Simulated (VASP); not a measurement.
# Zone-centre vibrations of MoTe₂

MoTe₂ in the hexagonal space group P6₃/mmc, a = 3.555 Å and c = 15.149 Å. The modes were computed with PBE in VASP (8 × 8 × 2 k-points), at the computed lattice constants. Each line is drawn with a width of 8 cm⁻¹, chosen for the plot; the lines are those of transverse modes, and the longitudinal ones of polar modes lie higher.

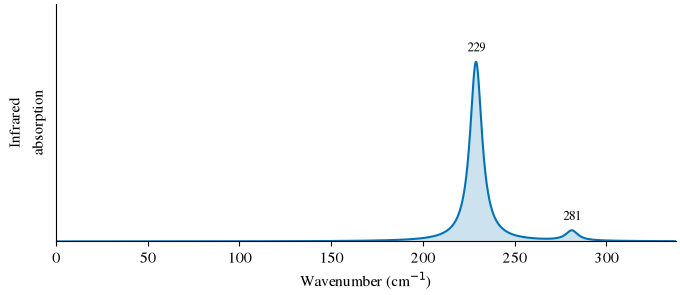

## Questions

1. At which wavenumber is the strongest infrared line?
2. How many lines does the infrared spectrum show, counting those above 3 % of the strongest?

## Answers

1. 228.9 cm⁻¹.
2. Two, although there are 15 optical modes at the zone centre.

| frequency (cm⁻¹) | modes | infrared (strongest = 100) |
| --- | --- | --- |
| 12.5 | 2 | 0 |
| 13.6 | 1 | 0 |
| 113.8 | 2 | 0 |
| 114.3 | 2 | 0 |
| 168.1 | 2 | 0 |
| 228.9 | 2 | 100 |
| 229.0 | 2 | 0 |
| 281.1 | 1 | 5.7 |
| 283.7 | 1 | 0 |

Its layers are held together partly by dispersion forces, which PBE leaves out, so spacings and soft modes between them are uncertain.

Run time: 9.9 min on 4 MPI ranks of AMD EPYC 9R45 (Zen 5), shared host (VASP, DFPT phonons and dielectric response, PBE, Te2Mo, 6 atoms, k-mesh 8×8×2, cutoff 450 eV).
